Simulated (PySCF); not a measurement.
# methyl propanoate (C₄H₈O₂): electronic excitations at several levels of theory, part 2 of 2

PySCF 2.14.0. Atoms count from 0.

### 6 TDDFT and polarisability: B3LYP/def2-SVPD

Job settings and geometry (Å):

```
{"job": {"kind": "uv", "xc": "B3LYP", "basis": "def2-SVPD", "ip": true}, "charge": 0, "multiplicity": 1}
C      2.232392     0.110138     0.509917
C      1.066861     0.376306    -0.420932
C     -0.251803    -0.087660     0.140219
O     -0.419085    -0.566583     1.231295
O     -1.246967     0.104298    -0.736282
C     -2.536476    -0.286125    -0.302106
H      2.069811     0.585526     1.487733
H      2.356575    -0.966997     0.691375
H      3.169281     0.498978     0.085987
H      0.961767     1.450870    -0.647895
H      1.197851    -0.110640    -1.401329
H     -2.559748    -1.356736    -0.049753
H     -2.840696     0.282765     0.589311
H     -3.219208    -0.077961    -1.134304
```

Level: TDDFT B3LYP/def2-SVPD, vertical, gas phase, core orbitals frozen in the response.

Output:

```text
coarse grid: 11480 points
cycle   1  E = -307.2716286594  dE =  7.084e-01  |g| = 9.062e-01  |ddm| = 5.294e+00
cycle   2  E = -306.8452875666  dE =  4.263e-01  |g| = 1.738e+00  |ddm| = 3.187e+00
cycle   3  E = -307.4161837519  dE = -5.709e-01  |g| = 2.960e-01  |ddm| = 2.577e+00
cycle   4  E = -307.4324898931  dE = -1.631e-02  |g| = 9.255e-02  |ddm| = 3.339e-01
cycle   5  E = -307.4338422832  dE = -1.352e-03  |g| = 2.852e-02  |ddm| = 9.866e-02
cycle   6  E = -307.4340245709  dE = -1.823e-04  |g| = 5.745e-03  |ddm| = 3.964e-02
cycle   7  E = -307.4340320660  dE = -7.495e-06  |g| = 9.944e-04  |ddm| = 9.272e-03
final grid: 110224 points
cycle   8  E = -307.5002129180  dE = -3.661e-05  |g| = 6.061e-03  |ddm| = 1.013e-01
cycle   9  E = -307.5002019680  dE =  1.095e-05  |g| = 9.562e-03  |ddm| = 1.860e-02
cycle  10  E = -307.5002206473  dE = -1.868e-05  |g| = 1.682e-03  |ddm| = 1.101e-02
cycle  11  E = -307.5002211867  dE = -5.394e-07  |g| = 2.670e-04  |ddm| = 1.767e-03
cycle  12  E = -307.5002211961  dE = -9.393e-09  |g| = 1.512e-04  |ddm| = 3.600e-04
cycle  13  E = -307.5002212005  dE = -4.446e-09  |g| = 1.852e-05  |ddm| = 1.531e-04
cycle  14  E = -307.5002212006  dE = -7.185e-11  |g| = 5.388e-06  |ddm| = 4.222e-05
converged SCF energy = -307.5002212006

Static polarisability (au): isotropic 57.836, principal 46.783 56.581 70.145

Singlet excitations
state   eV       nm        f      main configurations
  1   5.9142    209.6   0.00080   H->L 0.98
  2   7.1908    172.4   0.01607   H->L+1 0.98
  3   7.8219    158.5   0.07646   H-1->L 0.63, H->L+2 0.32
  4   7.9344    156.3   0.01109   H-1->L+1 0.93
  5   7.9902    155.2   0.02320   H->L+2 0.62, H-1->L 0.25
  6   8.2993    149.4   0.00647   H->L+3 0.93
  7   8.4194    147.3   0.00007   H-3->L 0.96
  8   8.6208    143.8   0.00146   H->L+5 0.92
  9   8.6429    143.5   0.04638   H->L+4 0.54, H-2->L 0.37
 10   8.6513    143.3   0.01300   H-1->L+2 0.93

Triplet excitations (Tamm-Dancoff, eV): 5.3912 6.1703 7.1039 7.7610
Vertical ionisation energy (delta-SCF) = 10.3690 eV
```

Run time: 1.7 min. Hardware: 1 thread of Arm Neoverse V2, shared host; peak memory 0.8 GiB.

Key values: HOMO -7.81 eV, LUMO -0.03 eV; lowest singlet 5.91 eV.

### 7 Excited states and response: PBE0/def2-SVPD

Settings changed since step 6:

```diff
@@ -1,2 +1,2 @@
-{"job": {"kind": "uv", "xc": "B3LYP", "basis": "def2-SVPD", "ip": true}, "charge": 0, "multiplicity": 1}
+{"job": {"kind": "uv", "xc": "PBE0", "basis": "def2-SVPD", "ip": true}, "charge": 0, "multiplicity": 1}
 C      2.232392     0.110138     0.509917
```

Level: TDDFT PBE0/def2-SVPD, vertical, gas phase, core orbitals frozen in the response.

Output:

```text
coarse grid: 11480 points
cycle   1  E = -306.9540571291  dE =  7.211e-01  |g| = 8.323e-01  |ddm| = 4.911e+00
cycle   2  E = -306.6480891813  dE =  3.060e-01  |g| = 1.520e+00  |ddm| = 2.793e+00
cycle   3  E = -307.0807127049  dE = -4.326e-01  |g| = 2.387e-01  |ddm| = 2.177e+00
cycle   4  E = -307.0912528860  dE = -1.054e-02  |g| = 7.377e-02  |ddm| = 2.794e-01
cycle   5  E = -307.0921402942  dE = -8.874e-04  |g| = 2.081e-02  |ddm| = 8.000e-02
cycle   6  E = -307.0922371490  dE = -9.685e-05  |g| = 4.382e-03  |ddm| = 3.013e-02
cycle   7  E = -307.0922414892  dE = -4.340e-06  |g| = 7.860e-04  |ddm| = 6.981e-03
final grid: 110224 points
cycle   8  E = -307.1473005777  dE = -2.042e-05  |g| = 1.214e-02  |ddm| = 1.023e-01
cycle   9  E = -307.1472616038  dE =  3.897e-05  |g| = 1.883e-02  |ddm| = 3.371e-02
cycle  10  E = -307.1473291944  dE = -6.759e-05  |g| = 2.189e-03  |ddm| = 2.083e-02
cycle  11  E = -307.1473301100  dE = -9.156e-07  |g| = 3.940e-04  |ddm| = 2.353e-03
cycle  12  E = -307.1473301380  dE = -2.799e-08  |g| = 1.294e-04  |ddm| = 4.868e-04
cycle  13  E = -307.1473301414  dE = -3.455e-09  |g| = 2.044e-05  |ddm| = 1.863e-04
cycle  14  E = -307.1473301415  dE = -9.209e-11  |g| = 5.803e-06  |ddm| = 4.758e-05
converged SCF energy = -307.1473301415

Static polarisability (au): isotropic 57.229, principal 46.254 55.958 69.473

Singlet excitations
state   eV       nm        f      main configurations
  1   5.9821    207.3   0.00080   H->L 0.98
  2   7.4980    165.4   0.01602   H->L+1 0.97
  3   8.0194    154.6   0.10443   H-1->L 0.85
  4   8.2141    150.9   0.01352   H-1->L+1 0.95
  5   8.3387    148.7   0.00438   H->L+2 0.88
  6   8.5954    144.2   0.00005   H-3->L 0.94
  7   8.6316    143.6   0.01014   H->L+3 0.90
  8   8.8982    139.3   0.05772   H-2->L 0.63, H->L+4 0.29
  9   8.9365    138.7   0.00095   H->L+5 0.96
 10   8.9883    137.9   0.01520   H-1->L+2 0.88

Triplet excitations (Tamm-Dancoff, eV): 5.4179 6.1999 7.3964 7.8669
Vertical ionisation energy (delta-SCF) = 10.3058 eV
```

It took 76 s on 1 thread of Arm Neoverse V2, shared host; peak memory 0.8 GiB.

Key values: HOMO -8.07 eV, LUMO 0.28 eV; lowest singlet 5.98 eV.

### 8 Excited states and response: BHandHLYP/def2-SVPD

Settings changed since step 7:

```diff
@@ -1,2 +1,2 @@
-{"job": {"kind": "uv", "xc": "PBE0", "basis": "def2-SVPD", "ip": true}, "charge": 0, "multiplicity": 1}
+{"job": {"kind": "uv", "xc": "BHandHLYP", "basis": "def2-SVPD", "ip": true}, "charge": 0, "multiplicity": 1}
 C      2.232392     0.110138     0.509917
```

Method: TDDFT BHandHLYP/def2-SVPD, vertical, gas phase, core orbitals frozen in the response.

Output:

```text
coarse grid: 11480 points
cycle   1  E = -307.1344664446  dE =  8.576e-01  |g| = 8.229e-01  |ddm| = 4.840e+00
cycle   2  E = -307.0403073568  dE =  9.416e-02  |g| = 1.124e+00  |ddm| = 2.034e+00
cycle   3  E = -307.2682853156  dE = -2.280e-01  |g| = 1.292e-01  |ddm| = 1.388e+00
cycle   4  E = -307.2708895243  dE = -2.604e-03  |g| = 6.472e-02  |ddm| = 1.675e-01
cycle   5  E = -307.2716481591  dE = -7.586e-04  |g| = 9.474e-03  |ddm| = 7.179e-02
cycle   6  E = -307.2716695831  dE = -2.142e-05  |g| = 3.283e-03  |ddm| = 1.873e-02
cycle   7  E = -307.2716726866  dE = -3.103e-06  |g| = 7.991e-04  |ddm| = 5.595e-03
final grid: 110224 points
cycle   8  E = -307.3153723054  dE = -1.808e-05  |g| = 2.704e-03  |ddm| = 5.868e-02
cycle   9  E = -307.3153725024  dE = -1.970e-07  |g| = 2.711e-03  |ddm| = 8.805e-03
cycle  10  E = -307.3153740544  dE = -1.552e-06  |g| = 4.544e-04  |ddm| = 3.371e-03
cycle  11  E = -307.3153740898  dE = -3.539e-08  |g| = 1.731e-04  |ddm| = 6.387e-04
cycle  12  E = -307.3153740954  dE = -5.594e-09  |g| = 5.308e-05  |ddm| = 2.446e-04
cycle  13  E = -307.3153740960  dE = -5.946e-10  |g| = 1.149e-05  |ddm| = 5.616e-05
converged SCF energy = -307.3153740960

Static polarisability (au): isotropic 55.364, principal 45.332 54.479 66.279

Singlet excitations
state   eV       nm        f      main configurations
  1   6.2250    199.2   0.00081   H->L+1 0.87
  2   8.3367    148.7   0.01668   H->L 0.89
  3   8.6724    143.0   0.11761   H-1->L+1 0.81
  4   8.8473    140.1   0.01936   H-1->L 0.86
  5   9.2738    133.7   0.00003   H-3->L+1 0.75, H-7->L+1 0.10
  6   9.3959    132.0   0.00480   H->L+2 0.81
  7   9.6108    129.0   0.02002   H->L+3 0.78, H-2->L+1 0.10
  8   9.6911    127.9   0.01467   H-1->L+2 0.35, H-2->L 0.27, H-1->L+3 0.13
  9   9.7558    127.1   0.01068   H-2->L 0.36, H-1->L+2 0.19, H->L+5 0.10
 10   9.7938    126.6   0.00572   H->L+5 0.75

Triplet excitations (Tamm-Dancoff, eV): 5.6961 6.3596 8.2057 8.6137
Vertical ionisation energy (delta-SCF) = 10.2844 eV
```

Wall time 76 s (1 thread of Arm Neoverse V2, shared host); peak memory 0.8 GiB.

Key values: HOMO -9.71 eV, LUMO 1.03 eV; lowest singlet 6.22 eV.

### 9 Comparing the runs: electronic excitations

Excitations and ground-state properties, with basis size and wall time:

```tsv
run	lowest singlet (eV)	brightest (eV)	f	gap (eV)	α (Å³)	μ (D)	functions	time
HF/def2-SVPD	6.78	9.61	0.133	14.77	7.83	1.95	190	28 s
LDA/def2-SVPD	5.72	7.10	0.074	5.48	8.99	1.80	190	52 s
PBE/def2-SVPD	5.73	7.23	0.048	5.52	8.88	1.77	190	82 s
B3LYP/def2-SVPD	5.91	7.82	0.076	7.78	8.57	1.80	190	1.7 min
PBE0/def2-SVPD	5.98	8.02	0.104	8.34	8.48	1.80	190	76 s
BHandHLYP/def2-SVPD	6.22	8.67	0.118	10.74	8.20	1.85	190	76 s
```

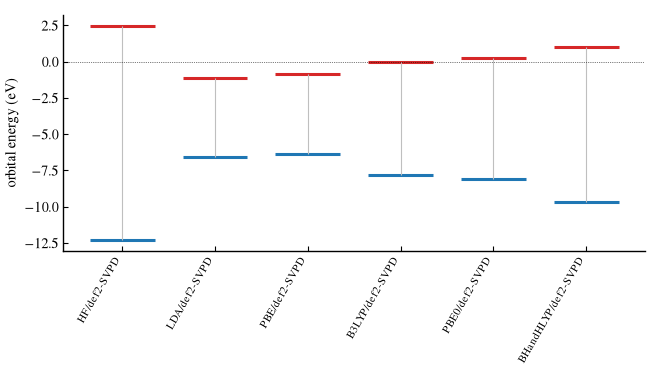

HOMO (blue) and LUMO (red) run by run.

Measured dipole: 1.70 D (unstated (gas or solution; conformer average); Muller, Mokrushina, Arlt, J. Chem. Eng. Data 57 (2012) 1231, supporting information).

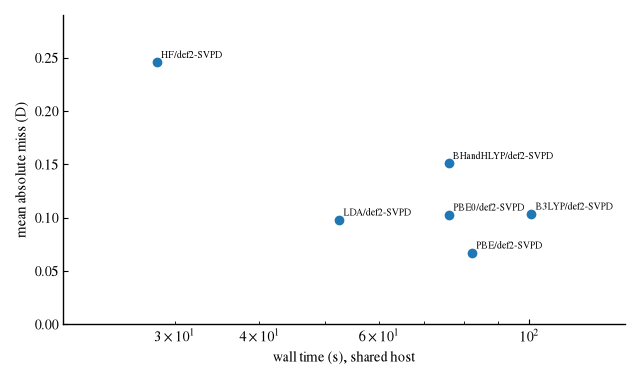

Cost against miss for the measured dipole.

### 10 Results

This closing draws on all 2 parts.

| quantity | value |
| --- | --- |
| point group | C1 |
| rotational constants (main isotopes) | 9.62, 2.16, 1.82 GHz |
| lowest singlet (HF/def2-SVPD) | 6.78 eV (183 nm), f = 0.001 |
| brightest single state of those computed | state 2, 9.61 eV, f = 0.133 |
| lowest triplet | 6.27 eV |
| vertical ionisation energy (ΔSCF) | 9.12 eV |
| range of the lowest singlet | 5.72 to 6.78 eV |

**Reading.** Single values in the summary come from the first run of each kind that ended normally (HF/def2-SVPD), which need not be the best level. The start was shaken at random, so part of the energy gained undoes that. Relaxing lowered the energy by 0.812 eV in 6 steps; the close pair that moved most is C0–H7, from 0.998 to 1.099 Å. The lowest singlet, at 6.78 eV, is HOMO→LUMO+6 0.67, HOMO→LUMO+10 0.12 and is dark; of the 10 states computed, the strongest absorption comes from state 2 at 9.61 eV. The lowest triplet lies 0.51 eV below the lowest singlet (triplets in Tamm-Dancoff, singlets in full TDDFT). At HF/def2-SVPD, the highest states lie near or above the ionisation energy, where they hang on the basis. ΔSCF puts the ionisation energy at 9.12 eV, 3.17 eV below −ε(HOMO). The dipole moment, 1.95 D, compares with 1.70 D measured (one conformer here). The lowest singlet runs from 5.72 eV (LDA/def2-SVPD) to 6.78 eV (HF/def2-SVPD), while the orbital gap spans 5.48 to 14.77 eV: the excitation energy moves far less from run to run than the orbital gap does. The lowest state need not be the same one in every run. The runs solved for a few states only, so the brightest column depends on that window. One molecule ranks no method: errors cancel, and vibration and temperature are missing from all runs.
